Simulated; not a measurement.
# V_Al-O_N in AlN (P6_3mc), charge −1, part 2 of 2

Aim: the structure, spin and electronic states of V_Al-O_N in AlN (P6_3mc) with charge −1. The model is a cell of 72 host atoms with 1 site emptied and 1 O put on a site of the host.

Plane-wave PAW DFT, PBE; relaxation and single points of a defect supercell at fixed charge in a uniform background.

So far: Set-up; Relaxing the atoms, PBE.

### 2. Relaxing the atoms, PBE (continued)

Level of this step: plane-wave PAW DFT, PBE; relaxation of all atoms of a defect supercell at fixed charge in a uniform background.

The steps of the relaxation:

```tsv
step	energy less that of the first step (eV)	largest force component (eV/Å)
1	0.0000	2.5250
2	-1.9605	1.6365
3	-2.7459	0.6124
4	-2.7798	0.4000
5	-2.8004	0.1537
6	-2.8015	0.1966
7	-2.8040	0.0188
8	-2.8041	0.0123
9	-2.8041	0.0023
```

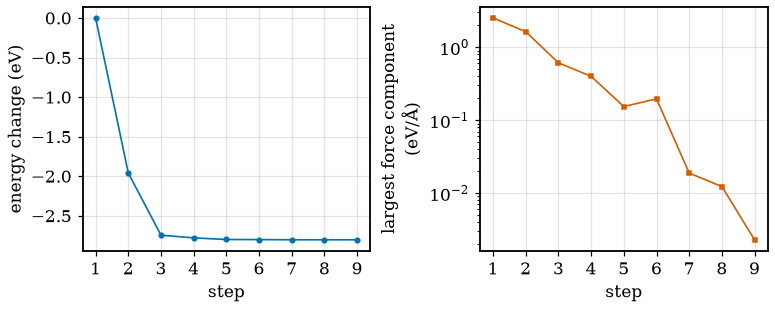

Energy and largest force along the relaxation.

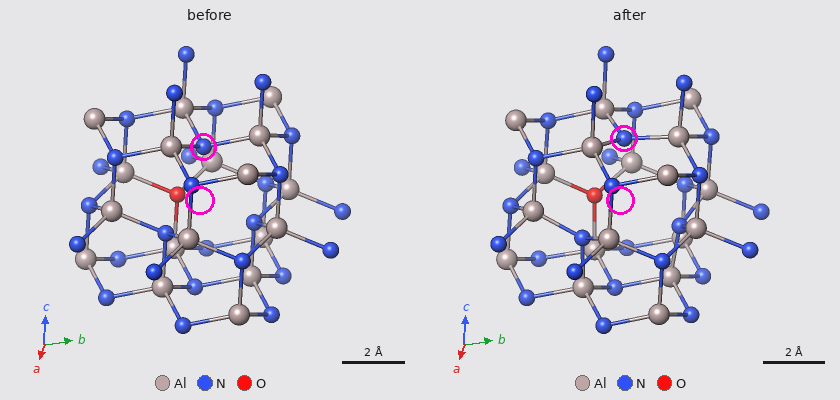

Before and after: the atoms that start within 5 Å of the centre. N38, which moves most, is ringed if it is among them. A ring with no atom in it marks the empty centre.

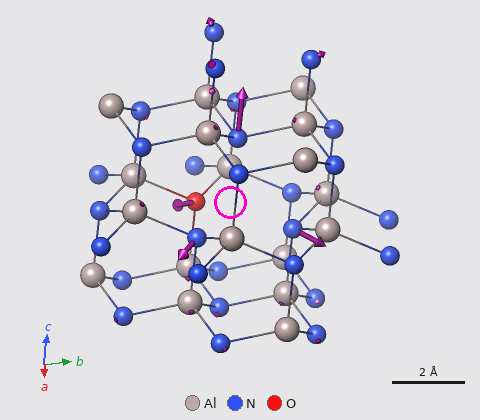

Displacements in the relaxation from the typed sites near the centre, exaggerated, the mean shift taken out; the longest in the cell stands for 0.34 Å. A ring marks the centre wherever it is empty.

The atoms that moved most (Å, from the sites as typed, ahead of the random displacement, the mean shift of all atoms taken out):

```tsv
atom	dx	dy	dz	length
N38	-0.001	-0.001	0.336	0.336
O12	-0.220	-0.127	-0.116	0.279
N43	0.000	0.203	-0.088	0.221
N35	0.175	-0.101	-0.088	0.221
Al37	0.002	0.001	-0.120	0.121
N16	-0.045	-0.026	0.048	0.071
N47	0.003	0.051	0.036	0.062
N39	0.045	-0.023	0.036	0.062
```

The largest force component ends at 0.0023 eV/Å, within the tolerance of 0.01 eV/Å. The energy fell by 2.80 eV, counted from the randomly displaced start.

Neighbours of the ideal centre at the end:

```tsv
atom	distance (Å)
N43	2.119
N35	2.126
O12	2.180
N38	2.251
Al44	3.085
Al36	3.090
Al13	3.101
Al41	3.103
Al40	3.105
Al33	3.109
Al26	3.112
Al65	3.118
Al9	3.122
Al57	3.123
Al10	3.131
Al2	3.135
```

### 3. Single point on the relaxed structure

This run also reports how far each state near the gap is spread, and the spin density at the nuclei.

qm1_M1.point/input.yaml

```yaml
crystal:
  checkpoint: "../qm1_M1.relax_smeared.run"
  host: checkpoint
total_charge: -1
basis:
  ecutwfc: 420
  xc_grid: 2
hamiltonian:
  xc: pbe
kpoints:
  mp_grid: { grid: [1, 1, 1] }
magnetization:
  spin_polarized: true
  initial_magnetization: 1
  spin_locking: { lock_magnetization: hard }
scf:
  occupations: { method: fermi_dirac, width: 0.01 }
  max_iter: 100
output:
  forces: true
  eigenvalues: true
  charged_corrections:
    epsilon: [4.48, 4.48, 4.7]
    static_epsilon: [8.29, 8.29, 9.84]
    defect_position: [0.444444, 0.555556, 0.4985]
  eigenstates: { localisation: true }
  populations: true
  efg: {}
  band_densities: [{ bands: [v1, v1] }, { bands: [c1, c1] }]
  write_density: true
  write_potential: true
  volumetric_format: npy
checkpoint:
  read: "../qm1_M1.relax_smeared.run"
  write: "../qm1_M1.point.run"
  compress: false
  write_wavefunctions: false
  write_every: 100000
```

Launch:

```
$ dft run input.yaml --threads 4 --pin off --max-ram 7536MiB --backend cpu --events-out ev --progress --plain --runs-dir out
```

Numbers of over 12 decimals in the logs are rounded to 6 here.

Log:

```text
[...]
Warning: at least one further symmetry operation maps every atom of the structure, as the run holds it, onto an atom to within 3.06e-5 (fractional), and is not used: no operation is sought that the atoms, as the run holds them, miss by more than 2.00e-5, [...]
crystal.checkpoint: the structure is that of <dir>, a `relax` run, at its step 9: its result, under pbe at a charge of -1 e; 71 atoms read, 0 with a starting moment; crystal.structure_sha256 for this input is
[...]
Crystal: 71 atoms, lattice volume = 766.450 Å³
Basis set: ecut = 420 eV, 14913 PW (Γ), exchange–correlation on 128×128×144 points (8 copies of the dense FFT grid, shifted against one another)
Bands: 215, of which v1, the nominal top of the filled ones, is band 144 counted from 1 (143 counted from 0)
Symmetry: 1 space group operations
[...]
k-points: 1
[...]
Stability of the state it starts from, as read at its close in the collinear treatment: not read negative (Ritz values of 1 − χ₀K, real part plus size of imaginary part, from 1.1 to 8.3, by its mixing steps under no symmetry); [...]
Starting moments: Σ|m| = 1 μB on 71 of 71 sites; this step starts from the density that it was given
[...]
SCF iter   1: F=—  HF=-32901.894804 eV  |F-HF|=—  |Δ(HF+E_count)|=         —  Δρ=2.93e-7 (↑2.69e-7 ↓2.93e-7)  dr2=2.57e-9  dr2_m=7.75e-11  M=1.000 μB ∫|m|=1.112 μB  β_m=0.30  ethr=2.78e-12  ⟨swp⟩=4.5  Hψ=1016  notcnv=0
[...]
SCF iter   2: F=-32901.894804 eV  HF=-32901.894804 eV  |F-HF|=2.18e-11  |Δ(HF+E_count)|=  6.55e-11  Δρ=2.08e-7 (↑1.78e-7 ↓2.08e-7)  dr2=1.13e-9  dr2_m=2.73e-11  M=1.000 μB ∫|m|=1.112 μB  ethr=1.00e-12  ⟨swp⟩=6.5  Hψ=1659  notcnv=0
SCF 1 converged in 2 iterations: F = -32901.894804 eV  dr2 = 1.13e-9
[...]
SCF converged after 2 iterations
[...]
Magnetization: 1.0000 μB (144.0000 up, 143.0000 down)
Absolute magnetization: 1.1152 μB (∫|ρ↑−ρ↓|, with the PAW one-centre terms)
[...]
Per-site moments (μB) at R_I (Å): [(4.182352783702286e-5, 0.778895), (0.000357909, 0.756111), (0.000173968, 0.781925), [... 68 left out ...]
Free energy (F): -32901.894804 eV
[...]
Internal energy: -32901.894800 eV  (E = F + TS)
E sigma→0 (E₀):  -32901.894802 eV
Entropy (-TS):   -0.000004 eV (-0.000 meV/atom)
Fermi energy:    7.769029 (↑ 9.146756, ↓ 7.769029) eV
[...]
--- Forces (eV/Å), atoms counted from 1 ---
  atom   1  Al    -0.00056618     0.00009342     0.00015335
  atom   2  Al    -0.00023285     0.00136754    -0.00023601
  [... 9 atoms left out ...]
  atom  12  O     -0.00039775    -0.00014371     0.00229374
  atom  13  Al     0.00089006     0.00048444     0.00044570
  [... 19 atoms left out ...]
  atom  33  Al     0.00018644    -0.00008319     0.00030890
  [... 1 atom left out ...]
  atom  35  N      0.00049263    -0.00008792    -0.00043295
  atom  36  Al    -0.00057148    -0.00005668    -0.00021383
  [... 1 atom left out ...]
  atom  38  N      0.00006918    -0.00081832    -0.00104983
  [... 1 atom left out ...]
  atom  40  Al     0.00013264    -0.00001729     0.00082243
  atom  41  Al     0.00166529    -0.00024677     0.00027806
  [... 1 atom left out ...]
  atom  43  N     -0.00086701     0.00062366     0.00025052
  atom  44  Al    -0.00032377     0.00004708    -0.00012797
  [... 27 atoms left out ...]
  max |Σ_I F_I| component: 8.77e-5 eV/Å
--- PAW observables at the nuclei: V_zz in 10²¹ V/m², potentials from the cell's mean, atoms counted from 1 ---
  [... 22 lines on atoms farther from the defect left out ...]
  atom  12  O  V_zz =    -6.312131   η = 0.0989   by run symmetry: allowed
            electrostatic potential = -623.171149 V   contact ρ = 2154.541306 e/Å³   contact ρ_s (e/Å³): all electrons -0.001562, valence +0.000534
  atom  13  Al V_zz =    -2.762162   η = 0.1836   by run symmetry: allowed
[...]
atom  33  Al V_zz =    -1.138123   η = 0.1977   by run symmetry: allowed
[...]
atom  35  N  V_zz =    +4.454019   η = 0.2311   by run symmetry: allowed
[...]
atom  36  Al V_zz =    -2.751981   η = 0.3930   by run symmetry: allowed
[...]
atom  38  N  V_zz =    -0.816711   η = 0.1116   by run symmetry: allowed
[...]
atom  40  Al V_zz =    -1.136825   η = 0.2000   by run symmetry: allowed
[...]
atom  41  Al V_zz =    -1.728387   η = 0.3137   by run symmetry: allowed
[...]
atom  43  N  V_zz =    +4.464024   η = 0.2304   by run symmetry: allowed
[...]
atom  44  Al V_zz =    -2.752260   η = 0.3929   by run symmetry: allowed
[...]
F Makov-Payne    = n/a  (the rows are of the electrons' constant alone; dft place-levels tells what screens the charge)
[...]
--- Band table (eV) ---
[...]
--- Löwdin populations: 71 sites ---
  site symbol       q [e]    m [muB]
     0     Al      1.9052     0.0001
     1     Al      1.8386    -0.0004
  [... 9 atoms left out ...]
    11      O      6.8163     0.0015
    12     Al      1.9075    -0.0001
  [... 19 atoms left out ...]
    32     Al      1.9029    -0.0066
  [... 1 atom left out ...]
    34      N      5.9060     0.4391
    35     Al      1.9002     0.0000
  [... 1 atom left out ...]
    37      N      6.0812     0.0021
  [... 1 atom left out ...]
    39     Al      1.9029    -0.0067
    40     Al      1.9099    -0.0132
  [... 1 atom left out ...]
    42      N      5.9057     0.4399
    43     Al      1.9002     0.0000
  [... 27 atoms left out ...]
  spilling = 0.008330 (of n_electrons = 287.000000)
--- Band densities, each state counted as filled ---
  window                                       electrons  max residual (eV)  cut levels
  bands: [v1, v1]                    1.000000 + 1.000000             6.4e-6           0
  bands: [c1, c1]                    1.000000 + 1.000000             3.5e-6           0
```

Elapsed: 6.9 s, on 4 threads of AMD EPYC 9R45, shared host; peak memory 1.3 GiB; 25 s of CPU time.

From eigenstates.tsv, first k-point; energies on the run's zero. The participation number counts the atoms that a state is spread over, of 71; bands count from 0.

```tsv
spin	band	energy (eV)	occupation	participation	largest share on	share
down	137	6.343	1.00	18.3	N38	0.18
down	138	6.509	1.00	29.3	N38	0.11
down	139	6.523	1.00	18.4	N38	0.16
down	140	6.639	1.00	41.0	N35	0.04
down	141	7.012	1.00	8.2	N35	0.22
down	142	7.658	1.00	4.0	N38	0.48
down	143	7.880	0.00	3.8	N43	0.36
down	144	10.759	0.00	69.0	O12	0.02
down	145	11.857	0.00	64.7	Al18	0.03
down	146	11.882	0.00	65.1	Al18	0.03
down	147	12.412	0.00	47.0	O12	0.05
up	138	6.413	1.00	21.1	N43	0.11
up	139	6.503	1.00	18.1	N38	0.17
up	140	6.591	1.00	21.2	N43	0.11
up	141	6.619	1.00	40.8	N32	0.04
up	142	6.989	1.00	4.5	N35	0.32
up	143	7.547	1.00	2.8	N38	0.59
up	144	10.747	0.00	69.0	O12	0.02
up	145	11.858	0.00	64.7	Al18	0.03
up	146	11.879	0.00	65.2	Al18	0.03
up	147	12.408	0.00	46.4	O12	0.05
up	148	12.466	0.00	48.1	Al22	0.05
```

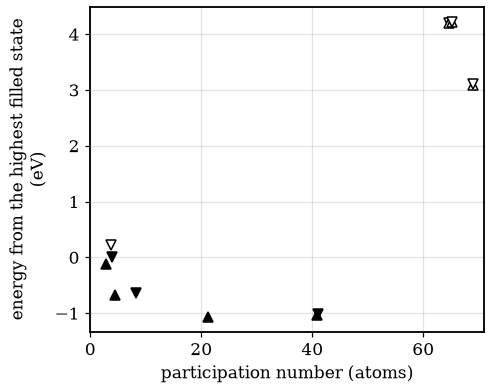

States next to the filling edge at the first k-point: energy against spread. Filled marks are occupied, open marks empty; triangles up and down are the spins.

Under PBE at the zone centre alone, the highest filled state is spin down, spread over 4 of 71 atoms, and the lowest empty one, 0.22 eV above it, is spin down, spread over 4 of 71 atoms.

Löwdin populations of the atoms near the centre, and their excess over far atoms of the same element, which can also hold differences between inequivalent host sites (the log counts sites from 0):

```tsv
atom	distance from the centre (Å)	electrons	excess
N43	2.12	5.906	-0.141
N35	2.13	5.906	-0.140
O12	2.18	6.816	-
N38	2.25	6.081	0.035
Al44	3.09	1.900	-0.002
Al36	3.09	1.900	-0.002
Al13	3.10	1.908	0.005
Al41	3.10	1.910	0.008
```

The largest moments in the atoms' spheres: N43 0.29, N35 0.29, N28 0.08, N51 0.01, N59 0.01, N34 0.01 μB.

Contact couplings A = (2/3) μ0 ge μB gN μN ρs / (2S h), for each element's most abundant magnetic isotope:

```tsv
atom	isotope	distance from the centre (Å)	contact spin density (e/Å³)	A (MHz)
Al41	27Al	3.10	-0.122	-21.0
Al26	27Al	3.11	-0.122	-21.0
Al65	27Al	3.12	-0.0830	-14.3
Al57	27Al	3.12	-0.0829	-14.3
N43	14N	2.12	0.285	13.6
N35	14N	2.13	0.284	13.6
Al40	27Al	3.11	-0.0743	-12.8
Al33	27Al	3.11	-0.0742	-12.8
Al49	27Al	5.41	-0.0200	-3.5
Al25	27Al	5.39	-0.0172	-3.0
```

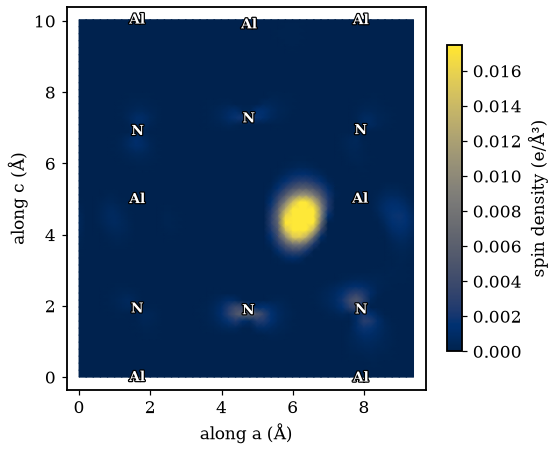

Spin density in the ac plane at fractional y = 0.556, through the centre, with atoms of Al and N within 0.45 Å of it.

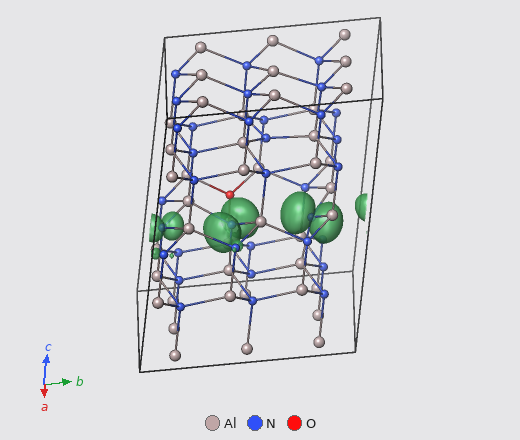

Surface of spin density = 0.027 e/Å³, which holds about 70 % of the integral of its size.

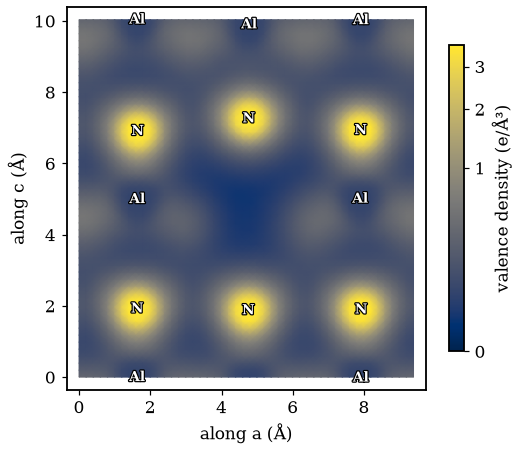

Valence density in the ac plane at fractional y = 0.556, through the centre, with atoms of Al and N within 0.45 Å of it. It is the smooth field of the valence electrons, not physical close to the nuclei. The colour scale is stretched toward low values.

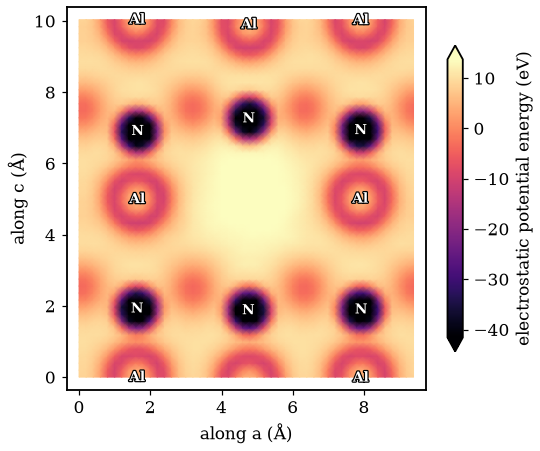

Electrostatic potential energy in the ac plane at fractional y = 0.556, through the centre, with atoms of Al and N within 0.45 Å of it. With pseudopotentials it is smooth inside the atoms' cores, unlike the true potential.

From the caveats of place-levels on the PBE run of this state at the zone centre alone, each cut to its opening words:

- charge −1 (1 μB): it parts from the run at its places by a charge that spreads by about 2.5 Å along one vector (1.7 Å or more is wide), by its potential at epsilon [4.48, 4.48, [...]
- charge −1 (1 μB): its only k-point is the zone centre, where a defect's energies can be off by tenths of an eV or more

### 4. What came out

* charge: −1
* total moment: 1.00 μB, locked in the input
* energy gained in the first finished relaxation of this state as set up: 2.80 eV, from the randomly displaced start
* largest displacement from the ideal sites: 0.34 Å
* atoms nearest to the centre: N 2.12, N 2.13, O 2.18, N 2.25, Al 3.09, Al 3.09, Al 3.10, Al 3.10, Al 3.11, Al 3.11, Al 3.11, Al 3.12, Al 3.12, Al 3.12 Å
* highest filled state at the first k-point: spin down, spread over 4 of 71 atoms
* lowest empty state at the first k-point: 0.22 eV above it, spin down, spread over 4 of 71 atoms
* largest moment in an atom's sphere: 0.29 μB on N43; 1 other comes within a tenth of that
* largest contact hyperfine coupling: -21 MHz (27Al, Al41)

At charge −1 the cell relaxes by 2.80 eV from its start (a figure that depends in part on that start) in its first finished relaxation; after the last one (PBE) atoms stand up to 0.34 Å from the ideal sites; at the first k-point the highest filled state is spread over 4 of 71 atoms and the lowest empty one lies 0.22 eV above it. place-levels (PBE) holds charge −1 at 1 μB. The energy fell by 2.804 eV from the randomly displaced start; against the sites as typed, N38 ends farthest off, by 0.34 Å, once the mean shift is taken out. Against a neutral run at the same places, place-levels reads the difference in charge as wide (2.53 Å where it is widest against the cell, wide from 1.74 Å); the carrier so read can be that of either run. Keep in mind: sampling at the zone centre alone can move energies of charged and open-shell states by tenths of an eV or more in cells of this size; PBE makes the gap too small and tends to spread out bound carriers.

[Logs are printed without paths, hosts, clocks, repeated set-up lines and the standing remarks that a program may print on its own settings, such as how far it seeks lower states.]

[Hosts, paths, dates, database ids (printed as entryN), source tags and the programs' standing remarks are cut or masked in the printed files.]

[A defect's name tells the site on which it was built; relaxed atoms can leave that site.]

[For some hosts the program warned that the k-mesh of the response run may be too coarse for force constants and the static dielectric constant; such warnings are not shown here.]
